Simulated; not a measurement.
## CdS (F-43m): birefringence under uniaxial strain

Cubic CdS (F-43m) is strained along the cube axis z = [001] with x and y held fixed, and the static electronic response is computed along x and z.

The structure is cubic, space group F-43m (No. 216). Conventional cell: a = 5.833 Å, b = 5.833 Å, c = 5.833 Å, α = 90.00°, β = 90.00°, γ = 90.00°. Around Cd on site a lie 4 S at 2.53 Å. S on site c is surrounded by 4 Cd at 2.53 Å.

Method: PBE, independent particles, k-mesh 8×8×8 with interpolation inside its cells, Gaussian parameter 0.1 eV.

Launch of the response step: `dft run input.yaml --threads 4 --pin off --max-ram 8192MiB --backend cpu --events-out ev --progress --plain --runs-dir out`. The series took 4.7 min in all, on 4 threads of AMD EPYC (Zen 3), with other jobs on the host.

```
strain along z (%)  ε∞ along x  ε∞ along z  ε_z − ε_x
              -2.0      6.5072      6.4467    -0.0605
              -1.0      6.5065      6.4765    -0.0300
              +0.0      6.5091      6.5091    +0.0000
              +1.0           ?           ?          ?
              +2.0      6.5247      6.5832    +0.0585
              +3.0      6.5380      6.6246    +0.0866
```

To first order the splitting is linear in the strain, ε_z − ε_x = −ε² (p₁₁ − p₁₂) · strain.

Working, on the rows shown:

| x = strain | y = ε_z − ε_x |
| --- | --- |
| -0.02 | -0.0605 |
| -0.01 | -0.03 |
| 0 | 0 |
| 0.02 | 0.0585 |
| 0.03 | 0.0866 |

Means: x̄ = 0.004, ȳ = 0.01092. Σ(x − x̄)(y − ȳ) = 0.00506, Σ(x − x̄)² = 0.00172. Slope = 0.00506 / 0.00172 = 2.942; intercept = ȳ − slope · x̄ = -0.00084651. The line misses the rows shown by at most 0.00085.

Question: Fill in the last column of the withheld row.

Answer: At x = 0.01 the line gives y = 0.02857. The run gave +0.0294, so the interpolation is off by 0.00083, 0.6 % of the range in the table.

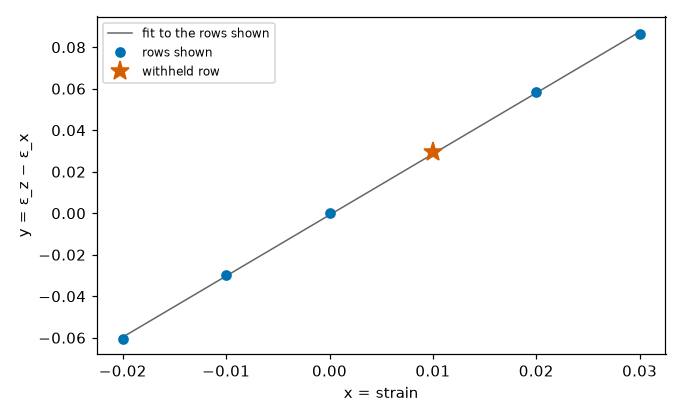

Between the rows on either side of x = 0 the slope is (0.0294 − -0.03) / (0.01 − (-0.01)) = 2.97. So p₁₁ − p₁₂ = −2.97 / 6.51² = -0.070, and 1 % of strain gives n_z − n_x = +0.0058. These are long-wavelength values at fixed fractional positions; over small gaps they hang strongly on the gap. Excitons are left out and so are local fields; PBE gaps are as a rule too small. Spin-orbit coupling is left out.

[Logs are printed without paths, hosts, clocks, repeated set-up lines and the standing remarks that a program may print on its own settings, such as how far it seeks lower states.]
